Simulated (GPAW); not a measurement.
**Bi2O3 (Pm): the O K absorption edge**

Aim: the near-edge shape at the O K edge of Bi2O3 (Pm), and what the core hole does to it.

Main program and level: GPAW 26.7.0; X-ray absorption from dipole matrix elements to empty bands, plane-wave PAW LDA, without spin-orbit coupling.

### Step 1. Set-up

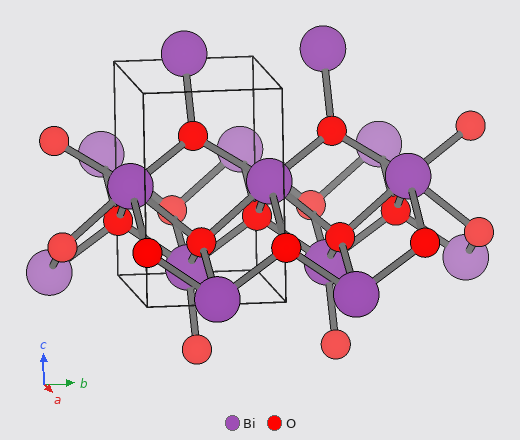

The cell as given, slightly off an axis (bismuth purple, oxygen red). 1×2×1 cells are drawn. Some periodic images of atoms are drawn too.

Coordinates:

```xyz
5
Lattice="4.2183 0.0000 0.0000 0.0000 3.6664 0.0000 -0.5698 0.0000 5.5498" Properties=species:S:1:pos:R:3 pbc="T T T"
Bi    1.8065    0.0000    2.7188
Bi    0.1107    1.8332    0.1592
O     0.0338    0.0000    1.4458
O     0.8136    1.8332    3.7877
O     2.0070    1.8332    1.2066
```

### Step 2. The field without a hole

A plain self-consistent run shows whether there is a gap, which decides the set-up of the core-hole run.

scf.py reads:

```python
import numpy as np
from ase import Atoms
from ase.parallel import parprint, paropen
from gpaw import GPAW, PW, FermiDirac, Mixer, MixerDif, setup_paths
from gpaw.test import gen
setup_paths.insert(0, '.')
gen('O', name='nch1s', xcname='LDA', corehole=(1, 0, 0), write_xml=True)
from gpaw.mpi import world
world.barrier()

atoms = Atoms('Bi2O3',
    cell=[[4.21828367, 0, 0],
     [0, 3.66641132, 0],
     [-0.56983018, 0, 5.54980352]],
    scaled_positions=[[0.49444252, 0, 0.48989659],
     [0.03012798, 0.5, 0.02868684],
     [0.04321577, 0, 0.2605204],
     [0.2850666, 0.5, 0.68248486],
     [0.50514913, 0.5, 0.21741031]],
    pbc=True)
atoms.calc = calc = GPAW(legacy_gpaw=True, mode=PW(500), xc='LDA', setups={2: 'nch1s'},
    kpts={'size': (6, 7, 5), 'gamma': True}, occupations=FermiDirac(0.05),
    charge=0, mixer=Mixer(0.1, 5, 50), maxiter=150,
    convergence={'density': 0.0001}, txt='scf.txt')
energy = atoms.get_potential_energy() + calc.get_reference_energy()
ef = calc.get_fermi_level()
out = dict(energy=energy, fermi=ef, forces=atoms.get_forces().tolist())
parprint(f'all-electron energy {energy:.4f} eV, Fermi level {ef:.4f} eV')
ev = np.array([[calc.get_eigenvalues(k, s) for k in range(len(calc.get_ibz_k_points()))] for s in range(calc.get_number_of_spins())])
out['homo'], out['lumo'], out['counts'] = ev[ev < ef].max(), ev[ev > ef].min(), sorted(set((ev < ef).sum((0, 2)).tolist()))
out['filled'] = (ev[:, 0] < ef).sum(1).tolist()
import json
with paropen('out.json', 'w') as f:
    json.dump(out, f)
```

Command:

```sh
$ OMP_NUM_THREADS=1 mpirun -n 4 gpaw python scf.py
```

Numbers of over 12 decimals in the logs are rounded to 6 here.

Log:

```text
Input parameters:
  convergence: {density: 0.0001}
  kpts: {gamma: True,
         size: (6, 7, 5)}
  maxiter: 150
  mixer: {backend: pulay,
          beta: 0.1,
          method: separate,
          nmaxold: 5,
          weight: 50}
  mode: {ecut: 500.0,
         name: pw}
  occupations: {fixmagmom: False,
                name: fermi-dirac,
                width: 0.05}
  setups: {2: nch1s}

Initialize ...

[... PAW data sets ...]

Reference energy: -1175160.419555  # eV

Spin-paired calculation

[... convergence settings ...]
Symmetries present (total): 2
  [... symmetry matrices ...]

210 k-points: 6 x 7 x 5 Monkhorst-Pack grid + [1/12,0.000000,0.000000]
64 k-points in the irreducible part of the Brillouin zone
       k-points in crystal coordinates                weights
   0:     0.00000000    0.00000000    0.00000000          1/210
   1:     0.00000000    0.00000000    0.20000000          2/210
   2:     0.00000000    0.00000000    0.40000000          2/210
   3:     0.00000000    0.14285714    0.00000000          2/210
   4:     0.00000000    0.14285714    0.20000000          4/210
   5:     0.00000000    0.14285714    0.40000000          4/210
   6:     0.00000000    0.28571429    0.00000000          2/210
   7:     0.00000000    0.28571429    0.20000000          4/210
   8:     0.00000000    0.28571429    0.40000000          4/210
   9:     0.00000000    0.42857143    0.00000000          2/210
          ...
  63:     0.50000000    0.42857143    0.40000000          4/210

Wave functions: Plane wave expansion
  Cutoff energy: 500.000 eV
  Number of coefficients (min, max): 2165, 2204
  Pulay-stress correction: 0.000000 eV/Ang^3 (de/decut=0.000000)
  Using FFTW library
  Wavefunction extrapolation:
    Improved wavefunction reuse through dual PAW basis

Occupation numbers: Fermi-Dirac:
  width: 0.0500  # eV

Eigensolver
   Davidson(niter=2)

Densities:
  Coarse grid: 24*20*30 grid
  Fine grid: 48*40*60 grid
  Total Charge: 0.000000

Density mixing:
  Method: separate
  Backend: pulay
  Linear mixing parameter: 0.1
  old densities: 5
  Width of damping distribution: 1.1
  Damping of long wavelength oscillations: 50

[... Hamiltonian set-up ...]
Number of atoms: 5
Number of atomic orbitals: 30
Number of bands in calculation: 30
Number of valence electrons: 48
Bands to converge: occupied

... initialized

Initializing position-dependent things.

Density initialized from atomic densities
Creating initial wave functions:
  30 bands from LCAO basis set

           O

            Bi
              O
       O Bi

Atomic positions and initial magnetic moments

Positions:
   0 Bi     1.806541    0.000000    2.718830    ( 0.0000,  0.0000,  0.0000)
   1 Bi     0.110742    1.833206    0.159206    ( 0.0000,  0.0000,  0.0000)
   2 O      0.033844    0.000000    1.445837    ( 0.0000,  0.0000,  0.0000)
   3 O      0.813591    1.833206    3.787657    ( 0.0000,  0.0000,  0.0000)
   4 O      2.006975    1.833206    1.206585    ( 0.0000,  0.0000,  0.0000)

Unit cell:
           periodic     x           y           z      points  spacing
  1. axis:    yes    4.218284    0.000000    0.000000    24     0.1748
  2. axis:    yes    0.000000    3.666411    0.000000    20     0.1833
  3. axis:    yes   -0.569830    0.000000    5.549804    30     0.1850

  Lengths:   4.218284   3.666411   5.578981
  Angles:   90.000000  95.862343  90.000000

Effective grid spacing dv^(1/3) = 0.1813

iter:   1   -38.717767
iter:   2   -35.517664   -1.13  -0.93
iter:   3   -33.251999   -1.04  -1.06
iter:   4   -33.222236   -2.29  -1.41
iter:   5   -33.080866   -2.39  -1.54
iter:   6   -33.073300   -2.92  -2.23
iter:   7   -33.073809c  -3.39  -2.45
iter:   8   -33.071705c  -3.69  -2.63
iter:   9   -33.070855c  -4.72  -2.73
iter:  10   -33.071097c  -4.42  -3.12
iter:  11   -33.070877c  -5.23  -3.15
iter:  12   -33.070875c  -6.25  -3.46
iter:  13   -33.070859c  -5.92  -3.50
iter:  14   -33.070860c  -6.55  -3.82
iter:  15   -33.070856c  -6.59  -3.92
iter:  16   -33.070855c  -7.36  -4.26c
iter:  17   -33.070855c  -7.85c -4.36c

Converged after 17 iterations.

Dipole moment: (-8.083362, -0.000000, -5.867230) |e|*Ang

Energy contributions relative to reference atoms: (reference = -1175160.419555)

Kinetic:        +54.291203
Potential:      -49.600223
External:        +0.000000
XC:             -34.508896
Entropy (-ST):   -0.000000
Local:           -3.252939
SIC:             +0.000000
--------------------------
Free energy:    -33.070855
Extrapolated:   -33.070855

Showing only first 2 kpts
 Kpt  Band  Eigenvalues  Occupancy
  0    22      3.87026    2.00000
  0    23      5.09241    2.00000
  0    24      7.37991    0.00000
  0    25      9.48432    0.00000

  1    22      3.85308    2.00000
  1    23      4.89320    2.00000
  1    24      7.29689    0.00000
  1    25      8.97125    0.00000

Fermi level: 6.29284

Gap: 1.708 eV
Transition (v -> c):
  (s=0, k=52, n=23, [0.50, 0.00, 0.00]) -> (s=0, k=2, n=24, [0.00, 0.00, 0.40])
Direct/indirect transitions are different
Direct gap: 2.186 eV
Transition at: (s=0, k=61, n=23, [0.50, 0.43, 0.00])

Forces in eV/Ang:
  0 Bi   -0.25415    0.00000   -0.18381
  1 Bi    0.24823    0.00000    0.20880
  2 O     0.15319    0.00000   -0.04718
  3 O     0.05231    0.00000    0.02572
  4 O    -0.19935    0.00000    0.00062
Scalar-relativistic atomic LDA calculation for O (Oxygen, Z=8)
Core hole in 1s state (1s occupation: 2.0)
300 radial gridpoints.
|------------------------------------------------|
|------------------------------------------------|
[... the atom generator's iteration count ...]

Energy contributions:
-------------------------
Kinetic:      +74.266897
XC:            -7.772280
Potential:   -141.018865
-------------------------
Total:        -74.524248

state      eigenvalue         ekin         rmax
-----------------------------------------------
1s^2.0 :   -18.772897    28.821965        0.130
2s^2.0 :    -0.872866     3.204810        0.874
2p^4.0 :    -0.337925     2.553337        0.813
-----------------------------------------------
(units: Bohr and Hartree)

Generating PAW setup
Kinetic energy of the core from tauc = 57.689706
Cutoffs:
rc(s)=1.300
rc(p)=1.130
rc(d)=1.170
rc(vbar)=1.300
rc(comp)=1.260
rc(nct)=1.300

Kinetic energy of the core states: 57.643930
Charge: 0.0
Core electrons: 2.0
Valence electrons: 6.0
Pseudo-core charge: 0.000776
Shape function alpha=6.299
Pseudo-electron charge 5.666261
state    eigenvalue         norm
--------------------------------
2s(2) :    -0.872866     1.079797
*s    :     0.127134
2p(4) :    -0.337925     0.876472
*p    :     0.662075
*d    :     0.000000
--------------------------------

Diagonalizing with gridspacing h=0.050

state   all-electron     PAW
-------------------------------
2s:      -0.872866    -0.873954
2p:      -0.337925    -0.341740
*d:                    0.050276
*f:                    0.077289
-------------------------------
all-electron energy -1175193.4904 eV, Fermi level 6.2928 eV
```

Elapsed: 20 s, on 4 MPI ranks of Arm Neoverse V2, shared host; peak memory 0.21 GiB.

The mesh shows a gap of 1.71 eV, so the hole is first treated in a charged cell, without the excited electron.

### Step 3. Spectrum without a core hole, O atom 3

This cheap baseline ignores the attraction of the hole: it shows the absorber's empty states as they are in the ground state. The data set with a hole of occupation 0 only carries the core orbital.

The absorber has 1 Bi at 2.18 Å, 2 Bi at 2.24 Å and 1 Bi at 2.76 Å (distorted tetrahedral, site symmetry m).

xas.py reads:

```python
import numpy as np
from ase import Atoms
from ase.parallel import parprint, paropen
from gpaw import GPAW, PW, FermiDirac, Mixer, MixerDif, setup_paths
from gpaw.test import gen
setup_paths.insert(0, '.')
gen('O', name='nch1s', xcname='LDA', corehole=(1, 0, 0), write_xml=True)
from gpaw.mpi import world
world.barrier()

atoms = Atoms('Bi2O3',
    cell=[[4.21828367, 0, 0],
     [0, 3.66641132, 0],
     [-0.56983018, 0, 5.54980352]],
    scaled_positions=[[0.49444252, 0, 0.48989659],
     [0.03012798, 0.5, 0.02868684],
     [0.04321577, 0, 0.2605204],
     [0.2850666, 0.5, 0.68248486],
     [0.50514913, 0.5, 0.21741031]],
    pbc=True)
atoms.calc = calc = GPAW(legacy_gpaw=True, mode=PW(500), xc='LDA', setups={2: 'nch1s'},
    kpts={'size': (6, 7, 5), 'gamma': True}, occupations=FermiDirac(0.02),
    charge=0, mixer=Mixer(0.1, 5, 50), maxiter=150,
    convergence={'density': 0.0001}, txt='scf.txt')
energy = atoms.get_potential_energy() + calc.get_reference_energy()
ef = calc.get_fermi_level()
out = dict(energy=energy, fermi=ef, forces=atoms.get_forces().tolist())
parprint(f'all-electron energy {energy:.4f} eV, Fermi level {ef:.4f} eV')
ev = np.array([[calc.get_eigenvalues(k, s) for k in range(len(calc.get_ibz_k_points()))] for s in range(calc.get_number_of_spins())])
out['homo'], out['lumo'], out['counts'] = ev[ev < ef].max(), ev[ev > ef].min(), sorted(set((ev < ef).sum((0, 2)).tolist()))
out['filled'] = (ev[:, 0] < ef).sum(1).tolist()

from ase.units import Ha
from gpaw.xas import dipole_matrix_elements
nb = int(calc.get_number_of_electrons() / 2) + 54
top, nb = nb, nb + 8 + nb // 12
nscf = calc.fixed_density(kpts={'size': (5, 6, 4), 'gamma': True}, nbands=nb,
    convergence={'bands': top, 'eigenstates': 1e-5}, maxiter=60, txt='nscf.txt')
cell = atoms.cell.array
ops = [cell.T @ U.T @ np.linalg.inv(cell.T) for U in nscf.wfs.kd.symmetry.op_scc]
filled = [24]  # bands filled in the ground state, by spin
E = np.arange(-25, 34, 0.1)
fwhm = np.interp(E, [4, 25], [0.9, 3.5])
Y, X, zero, highest = 0, 0, 1e9, 1e9
for spin in range(nscf.get_number_of_spins()):
    wfs = nscf.wfs
    A = dipole_matrix_elements(wfs.setups[2])
    eps = np.zeros((wfs.kd.nibzkpts, nb))
    d = np.zeros((3, A.shape[1], wfs.kd.nibzkpts, nb), complex)
    for kpt in wfs.kpt_u:
        if kpt.s == spin and 2 in kpt.P_ani:
            eps[kpt.k] = kpt.eps_n * Ha
            d[:, :, kpt.k] = (kpt.weight * wfs.nspins / 2) ** 0.5 * np.inner(A, kpt.P_ani[2])
    world.sum(eps)
    world.sum(d)
    T = np.einsum('amkn,bmkn->abkn', d, d.conj()).real
    T = sum(np.einsum('ai,ijkn,bj->abkn', R, T, R) for R in ops) / len(ops)
    empty = np.ones_like(eps, bool) & (np.arange(nb) >= filled[spin])
    zero, highest = min(zero, eps[empty].min()), min(highest, eps[:, top - 1].min())
    lines = [(eps, T, empty)] if spin == 0 else lines + [(eps, T, empty)]
for eps, T, empty in lines:
    f = np.einsum('aakn->akn', T).reshape(3, -1)
    x = eps.ravel() - zero
    w = np.interp(x, E, fwhm) / 2.35482
    g = np.exp(-0.5 * ((E[:, None] - x) / w) ** 2) / (w * (2 * np.pi) ** 0.5)
    Y = Y + (f * empty.ravel()) @ g.T
    X = X + (f * ~empty.ravel()) @ g.T
out.update(E=E.round(2).tolist(), xas=Y.tolist(), xes=X.tolist(), zero=zero, valid=highest - zero, nk=len(eps), nb=nb)
for i in range(0, len(E), 10):
    parprint(f'{E[i]:7.2f}', *(f'{v:10.3e}' for v in Y[:, i]))
import json
with paropen('out.json', 'w') as f:
    json.dump(out, f)
```

Command:

```sh
$ OMP_NUM_THREADS=1 mpirun -n 4 gpaw python xas.py
```

Log:

```text
Input parameters:
  convergence: {density: 0.0001}
  kpts: {gamma: True,
         size: (6, 7, 5)}
  maxiter: 150
  mixer: {backend: pulay,
          beta: 0.1,
          method: separate,
          nmaxold: 5,
          weight: 50}
  mode: {ecut: 500.0,
         name: pw}
  occupations: {fixmagmom: False,
                name: fermi-dirac,
                width: 0.02}
  setups: {2: nch1s}

Initialize ...

[...]
*p    :     0.662075
*d    :     0.000000
--------------------------------

Diagonalizing with gridspacing h=0.050

state   all-electron     PAW
-------------------------------
2s:      -0.872866    -0.873954
2p:      -0.337925    -0.341740
*d:                    0.050276
*f:                    0.077289
-------------------------------
all-electron energy -1175193.4904 eV, Fermi level 5.8342 eV
[...]
32.00  6.276e-05  8.858e-05  6.288e-05
  33.00  6.320e-05  8.768e-05  6.089e-05
[key lines of the parts left out:]
Converged after 17 iterations.
Dipole moment: (-8.083362, -0.000000, -5.867230) |e|*Ang
Free energy:    -33.070855
Fermi level: 5.83424
```

Run time: 43 s. Hardware: 4 MPI ranks; peak memory 0.31 GiB.

The O K spectrum, O atom 3, no core hole (energy from the lowest empty level; intensity scaled to a mean of 1 over the first 20 eV; polarised curves are means over the symmetry-equivalent atoms):

```
E (eV)  isotropic  ε ∥ x  ε ∥ y  ε ∥ z
  -2.0       0.00   0.00   0.00   0.00
  -0.5       0.07   0.05   0.02   0.15
   1.0       1.64   1.26   1.49   2.17
   2.5       1.78   1.45   1.65   2.23
   4.0       2.46   2.48   2.09   2.81
   5.5       0.81   0.40   1.86   0.18
   7.0       0.37   0.34   0.34   0.42
   8.5       0.79   0.72   0.86   0.79
  10.0       0.82   0.92   0.55   0.99
  11.5       0.94   1.23   0.69   0.90
  13.0       0.95   1.26   0.79   0.79
  14.5       0.86   0.98   0.79   0.82
  16.0       0.74   0.77   0.81   0.66
  17.5       0.57   0.56   0.69   0.45
  19.0       0.55   0.54   0.65   0.47
  20.5       0.66   0.62   0.73   0.64
  22.0       0.78   0.72   0.76   0.86
  23.5       0.80   0.77   0.65   1.00
  25.0       0.74   0.69   0.57   0.97
  26.5       0.73   0.62   0.66   0.89
  28.0       0.74   0.62   0.81   0.80
  29.5       0.77   0.63   0.91   0.75
  31.0       0.79   0.67   0.97   0.72
```

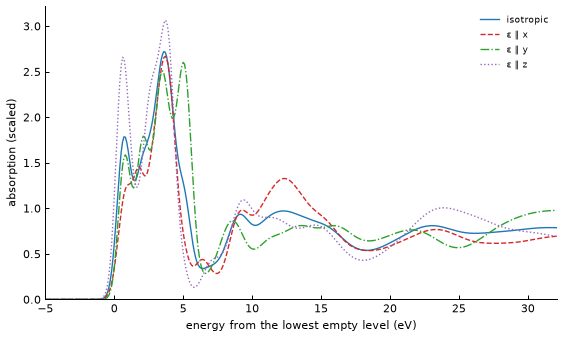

The O K edge, O atom 3, no core hole: main maxima at 0.7, 3.6 and 12.3 eV.

Main maxima below 24 eV (height): 0.7 eV (1.78), 3.6 eV (2.72), 9.1 eV (0.93), 12.3 eV (0.97) and 23.1 eV (0.81). A K edge sees empty p states on the absorber.

The same matrix elements for filled bands give the O K emission of O atom 3 (ground-state approximation; energy from the lowest empty level, largest value 1):

```
E (eV)  emission
 -24.0      0.01
 -22.5      0.00
 -21.0      0.00
 -19.5      0.00
 -18.0      0.00
 -16.5      0.00
 -15.0      0.00
 -13.5      0.00
 -12.0      0.11
 -10.5      0.04
  -9.0      0.00
  -7.5      0.16
  -6.0      0.96
  -4.5      0.86
  -3.0      0.85
  -1.5      0.11
   0.0      0.00
   1.5      0.00
   3.0      0.00
```

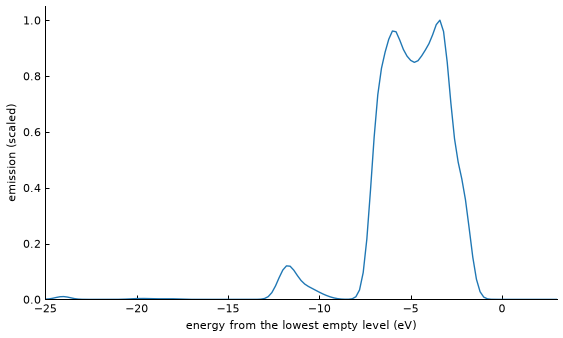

X-ray emission from the filled bands.

Emission maxima: -11.8 eV (0.12), -6.0 eV (0.96) and -3.4 eV (1.00).

### Step 4. Spectrum without a core hole, O atom 4

Without a hole the spectrum is the empty density of states of the right symmetry on the absorber, weighted by matrix elements. It needs only the small cell and serves as the baseline. The data set with a hole of occupation 0 only carries the core orbital.

The absorber has 1 Bi at 2.30 Å and 2 Bi at 2.34 Å (distorted trigonal planar, site symmetry m).

Changes to xas.py since step 3:

```diff
@@ -20,3 +20,3 @@
     pbc=True)
-atoms.calc = calc = GPAW(legacy_gpaw=True, mode=PW(500), xc='LDA', setups={2: 'nch1s'},
+atoms.calc = calc = GPAW(legacy_gpaw=True, mode=PW(500), xc='LDA', setups={3: 'nch1s'},
     kpts={'size': (6, 7, 5), 'gamma': True}, occupations=FermiDirac(0.02),
@@ -46,3 +46,3 @@
     wfs = nscf.wfs
-    A = dipole_matrix_elements(wfs.setups[2])
+    A = dipole_matrix_elements(wfs.setups[3])
     eps = np.zeros((wfs.kd.nibzkpts, nb))
@@ -50,5 +50,5 @@
     for kpt in wfs.kpt_u:
-        if kpt.s == spin and 2 in kpt.P_ani:
+        if kpt.s == spin and 3 in kpt.P_ani:
             eps[kpt.k] = kpt.eps_n * Ha
-            d[:, :, kpt.k] = (kpt.weight * wfs.nspins / 2) ** 0.5 * np.inner(A, kpt.P_ani[2])
+            d[:, :, kpt.k] = (kpt.weight * wfs.nspins / 2) ** 0.5 * np.inner(A, kpt.P_ani[3])
     world.sum(eps)
```

Log:

```text
Input parameters:
  convergence: {density: 0.0001}
  kpts: {gamma: True,
         size: (6, 7, 5)}
  maxiter: 150
  mixer: {backend: pulay,
          beta: 0.1,
          method: separate,
          nmaxold: 5,
          weight: 50}
  mode: {ecut: 500.0,
         name: pw}
  occupations: {fixmagmom: False,
                name: fermi-dirac,
                width: 0.02}
  setups: {3: nch1s}

Initialize ...

[...]
*p    :     0.662075
*d    :     0.000000
--------------------------------

Diagonalizing with gridspacing h=0.050

state   all-electron     PAW
-------------------------------
2s:      -0.872866    -0.873954
2p:      -0.337925    -0.341740
*d:                    0.050276
*f:                    0.077289
-------------------------------
all-electron energy -1175193.4904 eV, Fermi level 5.8342 eV
[...]
32.00  5.831e-05  5.946e-05  6.837e-05
  33.00  5.845e-05  5.751e-05  6.549e-05
[key lines of the parts left out:]
Converged after 17 iterations.
Dipole moment: (-8.083362, -0.000000, -5.867230) |e|*Ang
Free energy:    -33.070855
Fermi level: 5.83424
```

Run time: 43 s. Hardware: 4 MPI ranks; peak memory 0.31 GiB.

The O K spectrum, O atom 4, no core hole (energy from the lowest empty level; intensity scaled to a mean of 1 over the first 20 eV; polarised curves are means over the symmetry-equivalent atoms):

```
E (eV)  isotropic  ε ∥ x  ε ∥ y  ε ∥ z
  -2.0       0.00   0.00   0.00   0.00
  -0.5       0.05   0.01   0.11   0.03
   1.0       1.04   1.06   1.40   0.66
   2.5       1.70   1.76   2.02   1.31
   4.0       2.54   1.35   4.49   1.77
   5.5       1.27   1.01   0.88   1.91
   7.0       0.42   0.50   0.27   0.49
   8.5       0.88   0.99   0.53   1.12
  10.0       0.85   1.14   0.36   1.04
  11.5       0.99   1.32   0.47   1.20
  13.0       0.78   0.83   0.76   0.73
  14.5       0.63   0.48   0.83   0.59
  16.0       0.59   0.47   0.75   0.54
  17.5       0.61   0.66   0.74   0.44
  19.0       0.70   0.73   0.90   0.47
  20.5       0.87   0.86   1.14   0.61
  22.0       0.99   1.05   1.14   0.77
  23.5       0.90   1.03   0.84   0.84
  25.0       0.78   0.78   0.65   0.90
  26.5       0.81   0.66   0.70   1.08
  28.0       0.87   0.70   0.80   1.12
  29.5       0.83   0.73   0.80   0.97
  31.0       0.75   0.69   0.72   0.82
```

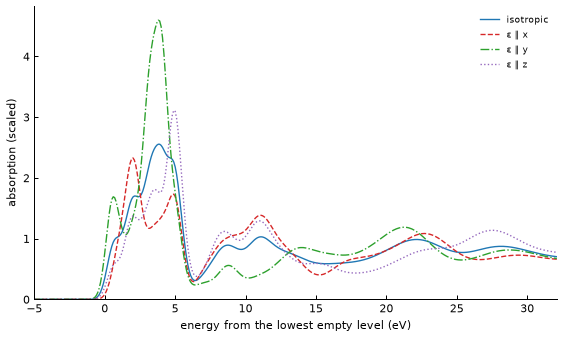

The O K edge, O atom 4, no core hole: main maxima at 3.8, 11.1 and 22.1 eV.

Main maxima below 24 eV (height): 3.8 eV (2.55), 8.7 eV (0.89), 11.1 eV (1.03) and 22.1 eV (0.99). 

The same matrix elements for filled bands give the O K emission of O atom 4 (ground-state approximation; energy from the lowest empty level, largest value 1):

```
E (eV)  emission
 -24.0      0.00
 -22.5      0.00
 -21.0      0.00
 -19.5      0.00
 -18.0      0.00
 -16.5      0.00
 -15.0      0.00
 -13.5      0.00
 -12.0      0.03
 -10.5      0.02
  -9.0      0.00
  -7.5      0.03
  -6.0      0.20
  -4.5      0.39
  -3.0      0.99
  -1.5      0.21
   0.0      0.00
   1.5      0.00
   3.0      0.00
```

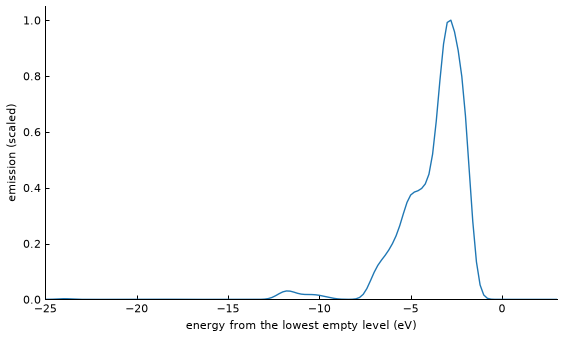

X-ray emission from the filled bands.

Emission maxima: -2.8 eV (1.00).

(Part 1 of 3 ends here.)

[Banner, clock and machine lines of the logs are left out without a mark of their own.]

[Logs are printed without paths, hosts, clocks, repeated set-up lines and the standing remarks that a program may print on its own settings, such as how far it seeks lower states.]

[Hosts, paths, dates, database ids (printed as entryN), source tags and the programs' standing remarks are cut or masked in the printed files.]

[Lists of maxima count a maximum above −3 eV only where it reaches 4 % of the highest in the window and stands out from its surroundings by 2 % of it (1.5 % where it reaches 55 %); shoulders and weaker maxima are passed over, and of the rest the first, up to two pre-edge ones and the few strongest are named.]
